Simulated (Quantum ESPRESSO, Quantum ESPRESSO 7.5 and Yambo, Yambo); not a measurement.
## Quasiparticle gap of LiTaO3 (R3c) in Yambo

Wanted: ground state, empty states, screening and self-energy for LiTaO3 (R3c).

Program: Quantum ESPRESSO 7.5 and Yambo 5.3.0. Level of theory: LDA and many-body steps on it, plane waves. Results are calculated unless marked as measured.

## (1) The structure

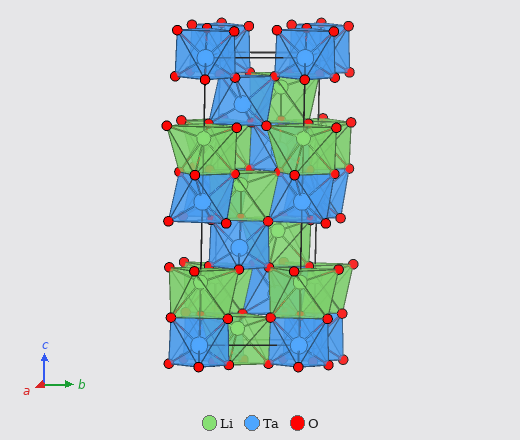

The cell as given, slightly off an axis (lithium green, tantalum blue, oxygen red). This picture shows the conventional cell, with its axes. Some periodic images of atoms are drawn too.

The cell and positions come from the Crystallography Open Database and are kept as given unless a step says otherwise. Spin-orbit coupling is left out unless a step names it.

## (2) Ground state

This step: Quantum ESPRESSO 7.5; DFT, LDA, plane waves, norm-conserving pseudopotentials.

The ground-state density comes first.

File pw.in:

```
&control
  calculation = 'scf'
  prefix = 'x'
  outdir = 'o'
  pseudo_dir = 'pseudo'
/
&system
  ibrav = 0
  nat = 10
  ntyp = 3
  ecutwfc = 72.0
  nbnd = 43
  force_symmorphic = .true.
/
&electrons
  conv_thr = 1e-10
  electron_maxstep = 80
  mixing_beta = 0.5
/
ATOMIC_SPECIES
  Li 6.94 Li.upf
  Ta 180.95 Ta.upf
  O 15.999 O.upf
CELL_PARAMETERS angstrom
  2.5770000000 1.4878316437 4.5943333333
  -2.5770000000 1.4878316437 4.5943333333
  -0.0000000000 -2.9756632874 4.5943333333
ATOMIC_POSITIONS crystal
  Li 0.2808000000 0.2808000000 0.2808000000
  Li 0.7808000000 0.7808000000 0.7808000000
  Ta 0.0009000000 0.0009000000 0.0009000000
  Ta 0.5009000000 0.5009000000 0.5009000000
  O 0.1192700000 0.3637000000 0.7264300000
  O 0.7264300000 0.1192700000 0.3637000000
  O 0.3637000000 0.7264300000 0.1192700000
  O 0.2264300000 0.8637000000 0.6192700000
  O 0.8637000000 0.6192700000 0.2264300000
  O 0.6192700000 0.2264300000 0.8637000000
K_POINTS automatic
  6 6 6 0 0 0
```

Started as:

```console
$ OMP_NUM_THREADS=1 mpirun -n 4 pw.x -nk 4 -in pw.in > pw.out
```

Output:

```text
Program PWSCF v.7.5 starts

     This program is part of the open-source Quantum ESPRESSO suite
     for quantum simulation of materials; please cite
         "P. Giannozzi et al., J. Phys.:Condens. Matter 21 395502 (2009);
         "P. Giannozzi et al., J. Phys.:Condens. Matter 29 465901 (2017);
         "P. Giannozzi et al., J. Chem. Phys. 152 154105 (2020);
     in publications or presentations arising from this work. More details at
     Message from routine setup:
     using ibrav=0 with symmetry is DISCOURAGED, use correct ibrav instead

     G-vector sticks info

     bravais-lattice index     =            0
     lattice parameter (alat)  =      10.3440  a.u.
     unit-cell volume          =     713.2447 (a.u.)^3
     number of atoms/cell      =           10
     number of atomic types    =            3
     number of electrons       =        68.00
     number of Kohn-Sham states=           43
     kinetic-energy cutoff     =      72.0000  Ry
     charge density cutoff     =     288.0000  Ry
     scf convergence threshold =      1.0E-10
     mixing beta               =       0.5000
     number of iterations used =            8  plain     mixing
     Exchange-correlation= SLA  PW   NOGX NOGC
                           (   1   4   0   0   0   0   0)

     celldm(1)=  10.343980  celldm(2)=   0.000000  celldm(3)=   0.000000
     celldm(4)=   0.000000  celldm(5)=   0.000000  celldm(6)=   0.000000

     crystal axes: (cart. coord. in units of alat)
               a(1) = (   0.470788   0.271810   0.839332 )
               a(2) = (  -0.470788   0.271810   0.839332 )
               a(3) = (  -0.000000  -0.543619   0.839332 )

     reciprocal axes: (cart. coord. in units 2 pi/alat)
               b(1) = (  1.062049  0.613174  0.397141 )
               b(2) = ( -1.062049  0.613174  0.397141 )
               b(3) = (  0.000000 -1.226348  0.397141 )
     Pseudo is Norm-conserving, Zval =  3.0
     Generated using ONCVPSP code by D. R. Hamann
     Using radial grid of 1944 points,  4 beta functions with:
     Pseudo is Norm-conserving + core correction, Zval = 13.0
     Generated using ONCVPSP code by D. R. Hamann
     Using radial grid of 1432 points,  8 beta functions with:
     Pseudo is Norm-conserving + core correction, Zval =  6.0
     Generated using ONCVPSP code by D. R. Hamann
     Using radial grid of  926 points,  5 beta functions with:
     Li                3.00     6.94000     Li( 1.00)
     Ta               13.00   180.95000     Ta( 1.00)
     O                 6.00    15.99900     O ( 1.00)

      3 Sym. Ops. (no inversion) found

   Cartesian axes

     site n.     atom                  positions (alat units)
         1        Li     tau(   1) = (  -0.0000000   0.0000000   0.7070531  )
         2        Li     tau(   2) = (   0.0000000  -0.0000000   1.9660509  )
         3        Ta     tau(   3) = (  -0.0000000  -0.0000000   0.0022662  )
         4        Ta     tau(   4) = (  -0.0000000  -0.0000000   1.2612639  )
         5        O      tau(   5) = (  -0.1150748  -0.2636255   1.0150879  )
         6        O      tau(   6) = (   0.2858438   0.0321551   1.0150879  )
         7        O      tau(   7) = (  -0.1707690   0.2314704   1.0150879  )
         8        O      tau(   8) = (  -0.3000192  -0.0403393   1.4347538  )
         9        O      tau(   9) = (   0.1150748   0.2799939   1.4347538  )
        10        O      tau(  10) = (   0.1849445  -0.2396546   1.4347538  )

     number of k points=    40
                       cart. coord. in units 2pi/alat
        k(    1) = (   0.0000000   0.0000000   0.0000000), wk =   0.0092593
        k(    2) = (   0.0000000  -0.2043914   0.0661902), wk =   0.0555556
        k(    3) = (   0.0000000  -0.4087827   0.1323804), wk =   0.0555556
        k(    4) = (   0.0000000   0.6131741  -0.1985707), wk =   0.0277778
        k(    5) = (  -0.1770081  -0.1021957   0.1323804), wk =   0.0555556
        k(    6) = (  -0.1770081  -0.3065870   0.1985707), wk =   0.0555556
        k(    7) = (  -0.1770081   0.7153697  -0.1323804), wk =   0.0555556
        k(    8) = (  -0.1770081   0.5109784  -0.0661902), wk =   0.0555556
        k(    9) = (  -0.1770081   0.3065870   0.0000000), wk =   0.0555556
        k(   10) = (  -0.3540162  -0.2043914   0.2647609), wk =   0.0555556
     [... 28 further rows ...]
        k(   39) = (  -0.1770081  -0.5109784  -0.1323804), wk =   0.0555556
        k(   40) = (   0.7080324  -0.2043914   0.2647609), wk =   0.0555556

     Dense  grid:    58865 G-vectors     FFT dimensions: (  60,  60,  60)

     Initial potential from superposition of free atoms

     starting charge      67.9892, renormalised to      68.0000
     Starting wfcs are   48 randomized atomic wfcs

     per-process dynamical memory:   107.9 Mb

     Self-consistent Calculation

     iteration #  1     ecut=    72.00 Ry     beta= 0.50

     total energy              =    -487.16219217 Ry
     estimated scf accuracy    <       3.15421678 Ry

     iteration #  2     ecut=    72.00 Ry     beta= 0.50

     total energy              =    -487.99710891 Ry
     estimated scf accuracy    <       1.64460736 Ry

     iteration #  3     ecut=    72.00 Ry     beta= 0.50

     total energy              =    -488.32246613 Ry
     estimated scf accuracy    <       0.03505159 Ry

     iteration #  4     ecut=    72.00 Ry     beta= 0.50

     total energy              =    -488.32793707 Ry
     estimated scf accuracy    <       0.00777842 Ry

     iteration #  5     ecut=    72.00 Ry     beta= 0.50

     total energy              =    -488.32929706 Ry
     estimated scf accuracy    <       0.00143480 Ry

     iteration #  6     ecut=    72.00 Ry     beta= 0.50

     total energy              =    -488.32941781 Ry
     estimated scf accuracy    <       0.00010471 Ry

     iteration #  7     ecut=    72.00 Ry     beta= 0.50

     total energy              =    -488.32945135 Ry
     estimated scf accuracy    <       0.00003569 Ry

     iteration #  8     ecut=    72.00 Ry     beta= 0.50

     total energy              =    -488.32944397 Ry
     estimated scf accuracy    <       0.00002172 Ry

     iteration #  9     ecut=    72.00 Ry     beta= 0.50

     total energy              =    -488.32944795 Ry
     estimated scf accuracy    <       0.00000009 Ry

     iteration # 10     ecut=    72.00 Ry     beta= 0.50

     total energy              =    -488.32944809 Ry
     estimated scf accuracy    <       0.00000030 Ry

     iteration # 11     ecut=    72.00 Ry     beta= 0.50

     total energy              =    -488.32944803 Ry
     estimated scf accuracy    <       0.00000015 Ry

     iteration # 12     ecut=    72.00 Ry     beta= 0.50

     total energy              =    -488.32944806 Ry
     estimated scf accuracy    <          3.2E-10 Ry

     iteration # 13     ecut=    72.00 Ry     beta= 0.50

     total energy              =    -488.32944806 Ry
     estimated scf accuracy    <          3.1E-10 Ry

     iteration # 14     ecut=    72.00 Ry     beta= 0.50

     End of self-consistent calculation

          k = 0.0000 0.0000 0.0000 (  7325 PWs)   bands (ev):

   -59.6502 -59.6456 -34.2618 -34.2586 -26.3178 -26.3178 -26.2823 -26.2060
   -26.2060 -26.1505  -9.8694  -8.9269  -8.9269  -7.9242  -7.7665  -7.7665
     2.4064   2.5003   2.5003   2.8406   2.8406   3.1263   4.8557   4.8557
     5.0335   5.8805   6.4209   6.5175   6.5175   6.7090   6.7090   6.8147
     7.1769   7.1769  10.9939  10.9939  11.3435  13.0768  13.0768  13.6173
    14.0520  16.1765  16.1765

          k = 0.0000-0.2044 0.0662 (  7339 PWs)   bands (ev):

   -59.6498 -59.6459 -34.2616 -34.2588 -26.3113 -26.3106 -26.2734 -26.2143
   -26.2138 -26.1593  -9.7480  -8.8657  -8.8622  -8.0172  -7.9013  -7.8594
     2.4725   2.6133   2.6726   2.9320   3.0485   3.3432   4.5871   4.7446
     4.8006   5.8190   6.1908   6.2818   6.4705   6.6428   6.8117   6.8706
     7.0512   7.1191  11.1279  11.1506  11.4949  13.0863  13.1667  13.4015
    14.4375  16.0322  16.2009

          k = 0.0000-0.4088 0.1324 (  7343 PWs)   bands (ev):

   -59.6490 -59.6467 -34.2611 -34.2594 -26.2926 -26.2907 -26.2492 -26.2363
   -26.2348 -26.1834  -9.4075  -8.7057  -8.6831  -8.3551  -8.1517  -8.0956
     2.7412   2.8927   3.0134   3.3575   3.5759   3.8006   4.0259   4.3093
     4.4440   5.2881   5.5267   5.7404   6.5874   6.7217   6.7686   6.8608
     6.9926   7.0966  11.4268  11.5526  12.0040  12.7294  13.0419  13.0707
    15.3245  15.9808  16.5592

          k = 0.0000 0.6132-0.1986 (  7372 PWs)   bands (ev):

     [... further k-points ...]

     highest occupied, lowest unoccupied level (ev):     7.1978   10.9939

!    total energy              =    -488.32944806 Ry
     estimated scf accuracy    <          6.2E-12 Ry

     The total energy is the sum of the following terms:
     one-electron contribution =    -148.09471872 Ry
     hartree contribution      =     104.04323129 Ry
     xc contribution           =    -114.67880576 Ry
     ewald contribution        =    -329.59915487 Ry

     convergence has been achieved in  14 iterations

     XML data file, charge density, pseudopotentials, collected wavefunctions

=------------------------------------------------------------------------------=
   JOB DONE.
=------------------------------------------------------------------------------=
```

It took 1.7 min on 4 MPI ranks of Arm Neoverse V1, shared host; peak memory 0.64 GiB.

This step gave:

* total energy: -6644.0606 eV
* gap: 3.796 eV
* k of the valence top: 0.1667, 0.1667, 0.1667
* k of the conduction bottom: 0, 0, 0
* least direct gap: 3.817 eV

The gap is indirect, with the least direct gap 0.02 eV higher.

[end of part 1 of 3]

[Paths, hosts, dates, memory and timing lines, banners, echoed tables and standing remarks are left out of the program output.]

[Logs are printed without paths, hosts, clocks, repeated set-up lines and the standing remarks that a program may print on its own settings, such as how far it seeks lower states.]

[Runs of the session that timed out or met a known fault of the program may be left out.]

[Hosts, paths, dates, database ids (printed as entryN), source tags and the programs' standing remarks are cut or masked in the printed files.]
